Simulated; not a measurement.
# Vibrational spectrum of crystalline LaMg

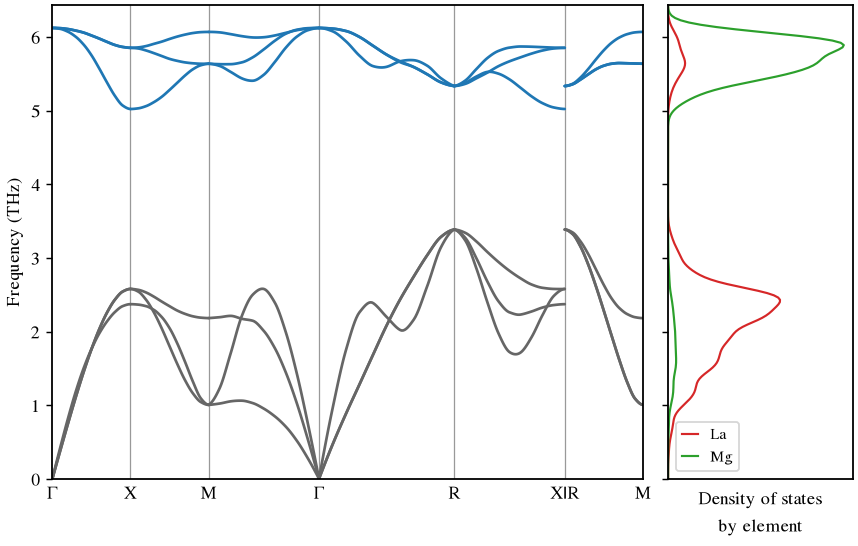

LaMg (space group Pm3̄m, No. 221), a = 3.908 Å. The phonons were computed with PBEsol from force constants that density-functional perturbation theory gave on 4 × 4 × 4 wavevectors (a plane-wave cutoff of 420 eV and 12 × 12 × 12 k-points), at the computed lattice constants. Acoustic and optical branches have colours of their own. The density of states beside it is slightly smoothed.

Six branches are drawn, three for each of the two atoms of the primitive cell. On the lines shown the spectrum ends at 6.12 THz, at Γ. Between 3.38 and 5.02 THz there are no modes; this gap parts the acoustic from the optical branches. Under the gap La carries about 90 % of the kinetic energy, over it Mg carries about 90 %. Half of the modes lie below 3.39 THz, and the density of states is highest near 5.88 THz. The slopes of the acoustic branches next to Γ give speeds of sound towards X of 3.0 km/s for the two transverse waves and 3.3 km/s for the longitudinal one.

Measured cost: 7.9 min on 4 threads of Intel Xeon Platinum 8488C (Sapphire Rapids), shared host (DFPT phonons, PBEsol, LaMg, 2 atoms, k-mesh 12×12×12, cutoff 420 eV, q-mesh 4×4×4).
